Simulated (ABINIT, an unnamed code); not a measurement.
# A GW chain in ABINIT: PbSe (Clausthalite), part 2 of 3

How does a plane-wave GW calculation on PbSe (Clausthalite) run from the first input to the gap?

ABINIT 10.8.3; PBE and many-body steps on it, plane waves. Known limits of the many-body steps: not at the basis limit; model gap, bands may invert with spin-orbit coupling; screening runs away on this mesh; no spin-orbit coupling; coarse k mesh.

So far. Step 2 (Ground state): The gap is direct, at (0.500, 0.000, 0.000).

### 3. Bands along the symmetry lines

Level of this step: DFT, PBE, plane waves, norm-conserving pseudopotentials (ABINIT).

The cheap functional maps the bands first; the places of the edges decide which points the dearer methods must see.

Input file run.abi:

```
acell 3*1.0 Angstrom
rprim 
  -0.000000000000 3.060650000000 3.060650000000
  3.060650000000 0.000000000000 3.060650000000
  3.060650000000 3.060650000000 -0.000000000000
ntypat 2
znucl 82 34
natom 2
typat 1 2
xred 
  0.000000000000 0.000000000000 0.000000000000
  0.500000000000 0.500000000000 0.500000000000
pp_dirpath "pseudos"
pseudos "Pb.upf, Se.upf"
ecut 48
iscf -2
irdden 1
kptopt 0
nkpt 50
kpt 
  0.00000000 0.00000000 0.00000000
  0.06250000 0.00000000 0.06250000
  0.12500000 0.00000000 0.12500000
  0.18750000 0.00000000 0.18750000
  0.25000000 0.00000000 0.25000000
  0.31250000 0.00000000 0.31250000
  0.37500000 0.00000000 0.37500000
  0.43750000 0.00000000 0.43750000
  0.50000000 0.00000000 0.50000000
  0.51562500 0.03125000 0.51562500
  0.53125000 0.06250000 0.53125000
  0.54687500 0.09375000 0.54687500
  0.56250000 0.12500000 0.56250000
  0.57812500 0.15625000 0.57812500
  0.59375000 0.18750000 0.59375000
  0.60937500 0.21875000 0.60937500
  0.62500000 0.25000000 0.62500000
  0.37500000 0.37500000 0.75000000
  0.32812500 0.32812500 0.65625000
  0.28125000 0.28125000 0.56250000
  0.23437500 0.23437500 0.46875000
  0.18750000 0.18750000 0.37500000
  0.14062500 0.14062500 0.28125000
  0.09375000 0.09375000 0.18750000
  0.04687500 0.04687500 0.09375000
  0.00000000 0.00000000 0.00000000
  0.06250000 0.06250000 0.06250000
  0.12500000 0.12500000 0.12500000
  0.18750000 0.18750000 0.18750000
  0.25000000 0.25000000 0.25000000
  0.31250000 0.31250000 0.31250000
  0.37500000 0.37500000 0.37500000
  0.43750000 0.43750000 0.43750000
  0.50000000 0.50000000 0.50000000
  0.50000000 0.46875000 0.53125000
  0.50000000 0.43750000 0.56250000
  0.50000000 0.40625000 0.59375000
  0.50000000 0.37500000 0.62500000
  0.50000000 0.34375000 0.65625000
  0.50000000 0.31250000 0.68750000
  0.50000000 0.28125000 0.71875000
  0.50000000 0.25000000 0.75000000
  0.50000000 0.21875000 0.71875000
  0.50000000 0.18750000 0.68750000
  0.50000000 0.15625000 0.65625000
  0.50000000 0.12500000 0.62500000
  0.50000000 0.09375000 0.59375000
  0.50000000 0.06250000 0.56250000
  0.50000000 0.03125000 0.53125000
  0.50000000 0.00000000 0.50000000
istwfk *1
nband 30
nbdbuf 2
tolwfr 1e-08
nstep 40
prtwf 0
prtvol 0
indata_prefix "in"
outdata_prefix "out"
tmpdata_prefix "tmp"
```

Run with:

```bash
$ OMP_NUM_THREADS=1 mpirun -n 8 abinit run.abi > log
```

Numbers of over 12 decimals in the logs are rounded to 6 here.

The log of the run:

```text
.Version 10.8.3 of ABINIT. v10.8.2 released Aug 2026.

 Symmetries : space group Fm -3 m (#225); Bravais cF (face-center cubic)
[... echo of the input left out ...]
== DATASET  1 ==================================================================
-   mpi_nproc: 8, omp_nthreads: 1 (-1 if OMP is not activated)

--- !DatasetInfo
iteration_state: {dtset: 1, }
dimensions: {natom: 2, nkpt: 50, mband: 30, nsppol: 1, nspinor: 1, nspden: 1, mpw: 6183, }
cutoff_energies: {ecut:  48.0, pawecutdg:  -1.0, }
electrons: {nelect:   4.60000000E+01, charge:   0.00000000E+00, occopt:   1.00000000E+00, tsmear:   1.00000000E-02, }

 Real(R)+Recip(G) space primitive vectors, cartesian coordinates (Bohr,Bohr^-1):
 R(1)=  0.0000000  5.7837903  5.7837903  G(1)= -0.0864485  0.0864485  0.0864485
 R(2)=  5.7837903  0.0000000  5.7837903  G(2)=  0.0864485 -0.0864485  0.0864485
 R(3)=  5.7837903  5.7837903  0.0000000  G(3)=  0.0864485  0.0864485 -0.0864485
 Unit cell volume ucvol=  3.8696136E+02 bohr^3
 Angles (23,13,12)=  6.00000000E+01  6.00000000E+01  6.00000000E+01 degrees

 getcut: wavevector=  0.0000  0.0000  0.0000  ngfft=  54  54  54
         ecut(hartree)=     48.000   => boxcut(ratio)=   2.11753

--- Pseudopotential description ------------------------------------------------
- Pb Generated using ONCVPSP code by D. R. Hamann
- 82.00000  22.00000  220131                  znucl, zion, pspdat
12 -101130 3 -1 1692                          pspcod,pspxc,lmax,lloc,mmax
     nproj     2     2     2     1
  pspatm : epsatm=   27.21822286
         --- l  ekb(1:nproj) -->
             0   15.655587    1.914583
             1    7.187683    1.168328
             2    3.424574    0.432546
             3    9.337611
 pspatm: atomic psp has been read  and splines computed

- Se Generated using ONCVPSP code by D. R. Hamann
- 34.00000  24.00000  171031                  znucl, zion, pspdat
12 -101130 2 -1 1214                          pspcod,pspxc,lmax,lloc,mmax
     nproj     2     2     2     0
  pspatm : epsatm=   25.39064422
         --- l  ekb(1:nproj) -->
[...]
pspatm: atomic psp has been read  and splines computed

--------------------------------------------------------------------------------

================================================================================
 prteigrs : about to open file out_EIG
 Non-SCF case, kpt    1 (  0.00000  0.00000  0.00000), residuals and eigenvalues=
  5.28E-09  2.94E-09  4.59E-09  7.13E-09  3.34E-09  3.19E-09  4.64E-09  8.17E-09
  1.59E-09  3.18E-09  3.20E-09  6.87E-09  5.31E-09  3.26E-09  2.69E-09  3.77E-09
  5.36E-09  6.29E-09  4.67E-09  9.21E-09  4.33E-09  4.77E-09  8.54E-09  4.72E-09
  4.73E-09  3.09E-09  7.56E-09  6.58E-09  4.01E-09  1.29E-04
 -7.3654E+00 -5.1410E+00 -5.1410E+00 -5.1410E+00 -4.8710E+00 -2.7281E+00
 -2.7281E+00 -2.7281E+00 -1.4721E+00 -1.4721E+00 -1.4720E+00 -1.4720E+00
[...]
Non-SCF case, kpt    2 (  0.06250  0.00000  0.06250), residuals and eigenvalues=
[...]
Non-SCF case, kpt    3 (  0.12500  0.00000  0.12500), residuals and eigenvalues=
[...]
Non-SCF case, kpt   49 (  0.50000  0.03125  0.53125), residuals and eigenvalues=
[...]
Non-SCF case, kpt   50 (  0.50000  0.00000  0.50000), residuals and eigenvalues=
[...]
--- !ResultsGS
iteration_state: {dtset: 1, }
comment   : Summary of ground state results
lattice_vectors:
- [ -0.0000000,   5.7837903,   5.7837903, ]
- [  5.7837903,   0.0000000,   5.7837903, ]
- [  5.7837903,   5.7837903,  -0.0000000, ]
lattice_lengths: [   8.17951,    8.17951,    8.17951, ]
lattice_angles: [ 60.000,  60.000,  60.000, ] # degrees, (23, 13, 12)
lattice_volume:   3.8696136E+02
convergence: {deltae:  0.000E+00, res2:  0.000E+00, residm:  9.961E-09, diffor:  0.000E+00, }
etotal    :  -5.48090736E+02
entropy   :   0.00000000E+00
fermie    :   2.64444545E-01
cartesian_stress_tensor: null
pressure_GPa: null
xred      :
- [  0.0000E+00,   0.0000E+00,   0.0000E+00, Pb]
- [  5.0000E-01,   5.0000E-01,   5.0000E-01, Se]
cartesian_forces: null
force_length_stats: {min: null, max: null, mean: null, }

 Integrated electronic density in atomic spheres:
 ------------------------------------------------
 Atom  Sphere_radius  Integrated_density
[...]
================================================================================

 ----iterations are completed or convergence reached----

 Mean square residual over all n,k,spin=   46.666E-10; max=  99.608E-10
 reduced coordinates (array xred) for    2 atoms
       0.000000000000      0.000000000000      0.000000000000
       0.500000000000      0.500000000000      0.500000000000

 cartesian coordinates (angstrom) at end:
    1      0.000000     0.000000     0.000000
    2      3.060650     3.060650     3.060650
 length scales=  1.889726125908  1.889726125908  1.889726125908 bohr
              =  1.000000000000  1.000000000000  1.000000000000 angstroms
 prteigrs : about to open file out_EIG
 Eigenvalues (hartree) for nkpt=  50  k points:
 kpt#   1, nband= 30, wtk=  1.00000, kpt=  0.0000  0.0000  0.0000 (reduced coord)
[...]
kpt#   2, nband= 30, wtk=  1.00000, kpt=  0.0625  0.0000  0.0625 (reduced coord)
[...]
kpt#   3, nband= 30, wtk=  1.00000, kpt=  0.1250  0.0000  0.1250 (reduced coord)
[...]
kpt#  49, nband= 30, wtk=  1.00000, kpt=  0.5000  0.0313  0.5313 (reduced coord)
[...]
0.46507    0.47188    0.48588    0.68379    0.69676    0.71159
 kpt#  50, nband= 30, wtk=  1.00000, kpt=  0.5000  0.0000  0.5000 (reduced coord)
[...]
-1.47209   -1.47209   -1.47202   -1.47201   -1.47201   -0.35896   -0.35508   -0.35358
  -0.35278   -0.35278   -0.18255   -0.00689    0.08147    0.14569    0.14569    0.40055
   0.47069    0.47069    0.48669    0.68144    0.69270    0.73170

== END DATASET(S) ==============================================================
================================================================================

 -outvars: echo values of variables after computation  --------
            nband          30
             nkpt          50
          spgroup         225
 [... the other variables as echoed above ...]

 Calculation completed.
```

Hardware: 8 MPI ranks of Intel Xeon 6975P-C (Granite Rapids), shared host.

Numbers from this step:

| Item | Value |
| --- | --- |
| gap | 0.2961 eV |
| k of the valence top | 0.5, 0.5, 0.5 |
| k of the conduction bottom | 0.5, 0.5, 0.5 |
| least direct gap | 0.2961 eV |

The gap is 0.296 eV, as in the run before at this level.

The electronic bands at the labelled points (eV, zero at the top of the highest filled band):

| point | band 20 | band 21 | band 22 | band 23 | band 24 | band 25 | band 26 | band 27 |
| --- | --- | --- | --- | --- | --- | --- | --- | --- |
| Γ | -6.31 | -1.88 | -1.88 | -1.88 | 4.71 | 4.71 | 4.71 | 6.53 |
| X | -7.38 | -4.98 | -3.23 | -3.23 | 3.70 | 5.61 | 5.61 | 6.05 |
| U | -8.04 | -4.57 | -2.72 | -2.39 | 3.40 | 4.02 | 5.44 | 5.84 |
| jump to K | -8.04 | -4.57 | -2.72 | -2.39 | 3.40 | 4.02 | 5.44 | 5.84 |
| Γ | -6.31 | -1.88 | -1.88 | -1.88 | 4.71 | 4.71 | 4.71 | 6.53 |
| L | -8.80 | -1.47 | -1.47 | 0.00 | 0.30 | 1.70 | 1.70 | 8.55 |
| W | -8.02 | -4.23 | -4.23 | -0.79 | 1.89 | 4.95 | 4.95 | 7.74 |
| X | -7.38 | -4.98 | -3.23 | -3.23 | 3.70 | 5.61 | 5.61 | 6.05 |

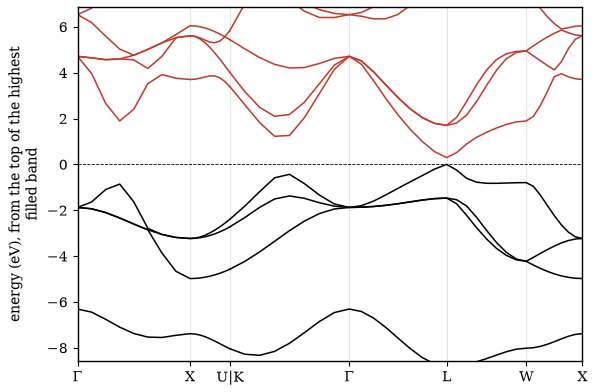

Electronic bands along the path; lines of filled and empty bands in two colours.

### 4. Empty states on the mesh, 4×4×4 mesh, 271 bands

The sums over transitions need many empty states on a uniform mesh; this step solves for them.

Input file run.abi:

```
acell 3*1.0 Angstrom
rprim 
  -0.000000000000 3.060650000000 3.060650000000
  3.060650000000 0.000000000000 3.060650000000
  3.060650000000 3.060650000000 -0.000000000000
ntypat 2
znucl 82 34
natom 2
typat 1 2
xred 
  0.000000000000 0.000000000000 0.000000000000
  0.500000000000 0.500000000000 0.500000000000
pp_dirpath "pseudos"
pseudos "Pb.upf, Se.upf"
ecut 48
ngkpt 4 4 4
nshiftk 1
shiftk 0 0 0
kptopt 1
chksymbreak 0
iscf -2
irdden 1
istwfk *1
nband 271
nbdbuf 24
tolwfr 1e-09
nstep 60
prtvol 0
indata_prefix "in"
outdata_prefix "out"
tmpdata_prefix "tmp"
```

The log of the run:

```text
.Version 10.8.3 of ABINIT. v10.8.2 released Aug 2026.

 Symmetries : space group Fm -3 m (#225); Bravais cF (face-center cubic)
[... echo of the input left out ...]
== DATASET  1 ==================================================================
-   mpi_nproc: 8, omp_nthreads: 1 (-1 if OMP is not activated)

--- !DatasetInfo
iteration_state: {dtset: 1, }
dimensions: {natom: 2, nkpt: 8, mband: 271, nsppol: 1, nspinor: 1, nspden: 1, mpw: 6183, }
cutoff_energies: {ecut:  48.0, pawecutdg:  -1.0, }
electrons: {nelect:   4.60000000E+01, charge:   0.00000000E+00, occopt:   1.00000000E+00, tsmear:   1.00000000E-02, }

 Real(R)+Recip(G) space primitive vectors, cartesian coordinates (Bohr,Bohr^-1):
 R(1)=  0.0000000  5.7837903  5.7837903  G(1)= -0.0864485  0.0864485  0.0864485
 R(2)=  5.7837903  0.0000000  5.7837903  G(2)=  0.0864485 -0.0864485  0.0864485
 R(3)=  5.7837903  5.7837903  0.0000000  G(3)=  0.0864485  0.0864485 -0.0864485
 Unit cell volume ucvol=  3.8696136E+02 bohr^3
 Angles (23,13,12)=  6.00000000E+01  6.00000000E+01  6.00000000E+01 degrees

 getcut: wavevector=  0.0000  0.0000  0.0000  ngfft=  54  54  54
         ecut(hartree)=     48.000   => boxcut(ratio)=   2.11753

--- Pseudopotential description ------------------------------------------------
- Pb Generated using ONCVPSP code by D. R. Hamann
- 82.00000  22.00000  220131                  znucl, zion, pspdat
12 -101130 3 -1 1692                          pspcod,pspxc,lmax,lloc,mmax
     nproj     2     2     2     1
  pspatm : epsatm=   27.21822286
         --- l  ekb(1:nproj) -->
             0   15.655587    1.914583
             1    7.187683    1.168328
             2    3.424574    0.432546
             3    9.337611
 pspatm: atomic psp has been read  and splines computed

- Se Generated using ONCVPSP code by D. R. Hamann
- 34.00000  24.00000  171031                  znucl, zion, pspdat
12 -101130 2 -1 1214                          pspcod,pspxc,lmax,lloc,mmax
     nproj     2     2     2     0
  pspatm : epsatm=   25.39064422
         --- l  ekb(1:nproj) -->
[...]
pspatm: atomic psp has been read  and splines computed

--------------------------------------------------------------------------------

================================================================================
 prteigrs : about to open file out_EIG
 Non-SCF case, kpt    1 (  0.00000  0.00000  0.00000), residuals and eigenvalues=
  5.75E-10  2.79E-10  3.57E-10  6.36E-10  8.84E-10  8.42E-11  1.15E-10  1.52E-10
  6.26E-11  6.01E-11  6.48E-11  4.59E-11  7.86E-11  2.98E-10  2.64E-10  2.60E-10
  3.45E-10  6.12E-10  5.85E-10  5.74E-10  8.34E-10  5.18E-10  5.70E-10  8.46E-10
[...]
1.18E-08  4.25E-08  3.46E-08  9.06E-05  1.67E-04  2.21E-04  4.75E-05
 -7.3654E+00 -5.1410E+00 -5.1410E+00 -5.1410E+00 -4.8710E+00 -2.7281E+00
 -2.7281E+00 -2.7281E+00 -1.4721E+00 -1.4721E+00 -1.4720E+00 -1.4720E+00
 -1.4720E+00 -3.5442E-01 -3.5442E-01 -3.5442E-01 -3.5427E-01 -3.5427E-01
[...]
5.2113E+00  5.2113E+00  5.2200E+00  5.2200E+00  5.2200E+00  5.2333E+00
  5.2530E+00  5.2530E+00  5.2530E+00  5.4153E+00  5.4167E+00  5.4214E+00
  5.4245E+00
 prteigrs : prtvol=0 or 1, do not print more k-points.

--- !ResultsGS
iteration_state: {dtset: 1, }
comment   : Summary of ground state results
lattice_vectors:
- [ -0.0000000,   5.7837903,   5.7837903, ]
- [  5.7837903,   0.0000000,   5.7837903, ]
- [  5.7837903,   5.7837903,  -0.0000000, ]
lattice_lengths: [   8.17951,    8.17951,    8.17951, ]
lattice_angles: [ 60.000,  60.000,  60.000, ] # degrees, (23, 13, 12)
lattice_volume:   3.8696136E+02
convergence: {deltae:  0.000E+00, res2:  0.000E+00, residm:  9.983E-10, diffor:  0.000E+00, }
etotal    :  -5.48090736E+02
entropy   :   0.00000000E+00
fermie    :   2.64444545E-01
cartesian_stress_tensor: null
pressure_GPa: null
xred      :
- [  0.0000E+00,   0.0000E+00,   0.0000E+00, Pb]
- [  5.0000E-01,   5.0000E-01,   5.0000E-01, Se]
cartesian_forces: null
force_length_stats: {min: null, max: null, mean: null, }

 Integrated electronic density in atomic spheres:
 ------------------------------------------------
 Atom  Sphere_radius  Integrated_density
[...]
================================================================================

 ----iterations are completed or convergence reached----

 Mean square residual over all n,k,spin=   38.558E-11; max=  99.832E-11
 reduced coordinates (array xred) for    2 atoms
       0.000000000000      0.000000000000      0.000000000000
       0.500000000000      0.500000000000      0.500000000000

 cartesian coordinates (angstrom) at end:
    1      0.000000     0.000000     0.000000
    2      3.060650     3.060650     3.060650
 length scales=  1.889726125908  1.889726125908  1.889726125908 bohr
              =  1.000000000000  1.000000000000  1.000000000000 angstroms
 prteigrs : about to open file out_EIG
 Eigenvalues (hartree) for nkpt=   8  k points:
 kpt#   1, nband=271, wtk=  0.01563, kpt=  0.0000  0.0000  0.0000 (reduced coord)
[...]
5.18183    5.18183    5.18463    5.18463    5.18463    5.18726    5.18726    5.18727
   5.20327    5.20327    5.21130    5.21130    5.21996    5.21996    5.21996    5.23331
   5.25301    5.25301    5.25301    5.41530    5.41674    5.42138    5.42450
 prteigrs : prtvol=0 or 1, do not print more k-points.

== END DATASET(S) ==============================================================
================================================================================

 -outvars: echo values of variables after computation  --------
            nband         271
             nkpt           8
          spgroup         225
 [... the other variables as echoed above ...]

 Calculation completed.
```

This step gave:

| Item | Value |
| --- | --- |
| gap | 0.2961 eV |
| k of the valence top | 0.5, 0, 0 |
| k of the conduction bottom | 0.5, 0, 0 |
| least direct gap | 0.2961 eV |
| k points computed | 8 |
| lowest point of the top converged band, above the valence top | 131.4805 eV |

On this mesh the gap is 0.296 eV.

### 5. Screening, 4×4×4 mesh, 247 bands, screening to 209.5 eV

The RPA dielectric matrix is built and inverted for each q.

This step: RPA screening on PBE, plane waves, norm-conserving pseudopotentials.

Edit run.abi of step 4 so:

```diff
@@ -20,10 +20,11 @@
 chksymbreak 0
-iscf -2
-irdden 1
 istwfk *1
-nband 271
-nbdbuf 24
-tolwfr 1e-09
-nstep 60
-prtvol 0
+occopt 1
+irdwfk 1
+optdriver 3
+nband 247
+ecuteps 7.7
+inclvkb 2
+awtr 1
+symchi 1
 indata_prefix "in"
```

The log of the run:

```text
.Version 10.8.3 of ABINIT. v10.8.2 released Aug 2026.

 Symmetries : space group Fm -3 m (#225); Bravais cF (face-center cubic)
[... echo of the input left out ...]
== DATASET  1 ==================================================================
-   mpi_nproc: 8, omp_nthreads: 1 (-1 if OMP is not activated)

--- !DatasetInfo
iteration_state: {dtset: 1, }
dimensions: {natom: 2, nkpt: 8, mband: 247, nsppol: 1, nspinor: 1, nspden: 1, mpw: 6183, }
cutoff_energies: {ecut:  48.0, pawecutdg:  -1.0, }
electrons: {nelect:   4.60000000E+01, charge:   0.00000000E+00, occopt:   1.00000000E+00, tsmear:   1.00000000E-02, }

 SCREENING: Calculation of the susceptibility and dielectric matrices

 Based on a program developped by R.W. Godby, V. Olevano, G. Onida, and L. Reining.
 Incorporated in ABINIT by V. Olevano, G.-M. Rignanese, and M. Torrent.
.Using double precision arithmetic ; gwpc =  8

[... cell and pseudopotentials left out ...]
--------------------------------------------------------------------------------

 ==== K-mesh for the wavefunctions ====
 Number of points in the irreducible wedge :     8
[... list of points left out ...]
 Together with 48 symmetry operations and time-reversal symmetry
 yields    64 points in the full Brillouin Zone.

 ==== Q-mesh for the screening function ====
 Number of points in the irreducible wedge :     8
[... list of points left out ...]
 Together with 48 symmetry operations and time-reversal symmetry
 yields    64 points in the full Brillouin Zone.

 setmesh: FFT mesh size selected  =    36x   36x   36
          total number of points  =        46656

 vcoul_init : cutoff-mode = AUXILIARY_FUNCTION
 q-points for optical limit:   1
     1)      0.000010    0.000020    0.000030

- screening: taking advantage of time-reversal symmetry
- Maximum band index for partially occupied states nbvw = 23
- Remaining bands to be divided among processors   nbcw = 224
- Number of bands treated by each node ~28

 Number of electrons calculated from density =   46.0000; Expected =   46.0000
 average of density, n =  0.118875
 r_s =    1.2617
 omega_plasma =   33.2584 [eV]

 calculating chi0 at frequencies [eV] :
  1    0.000000E+00    0.000000E+00
  2    0.000000E+00    3.325835E+01

--------------------------------------------------------------------------------
  q-point number  1        q = ( 0.000000, 0.000000, 0.000000) [r.l.u.]
--------------------------------------------------------------------------------
[... chi0 elements left out ...]
 For q-point:  0.000010 0.000020 0.000030
  dielectric constant = 107.2477
  dielectric constant without local fields = 117.0403

  Average fulfillment of the sum rule on Im[epsilon] for q-point    1 :     68.47  [%]
[... wings left out ...]
  q-point number  2        q = ( 0.250000, 0.000000, 0.000000) [r.l.u.]
--------------------------------------------------------------------------------
[... chi0 elements left out ...]
  Average fulfillment of the sum rule on Im[epsilon] for q-point    2 :     75.23  [%]

 [... 6 further q-points ...]
```

Numbers from this step:

| Quantity | Value |
| --- | --- |
| ε∞ with local fields, on this mesh, along the program's q direction | 107.2 |
| the same without local fields | 117.0 |
| plasma frequency | 33.26 eV |
| plane waves in the screening matrix | 411 |

Local fields lower ε∞ by 8 %. The value itself is an artefact of the mesh, where one narrow direct gap carries too much weight.

(Part 2 of 3 ends here.)

[Paths, hosts, dates, memory and timing lines, banners, echoed tables and standing remarks are left out of the program output.]

[Logs are printed without paths, hosts, clocks, repeated set-up lines and the standing remarks that a program may print on its own settings, such as how far it seeks lower states.]

[Runs of the session that timed out or met a known fault of the program may be left out.]

[Hosts, paths, dates, database ids (printed as entryN), source tags and the programs' standing remarks are cut or masked in the printed files.]

[G0W0 gaps are taken among the corrected bands and points alone; a level outside them can change the order at an edge.]

[Where the unnamed code stands beside ABINIT at settings called matched, ABINIT's density can come from a denser mesh and the files from another edition; pairs whose starting gaps differed by over 0.03 eV were left out, so agreement reads better than it is.]
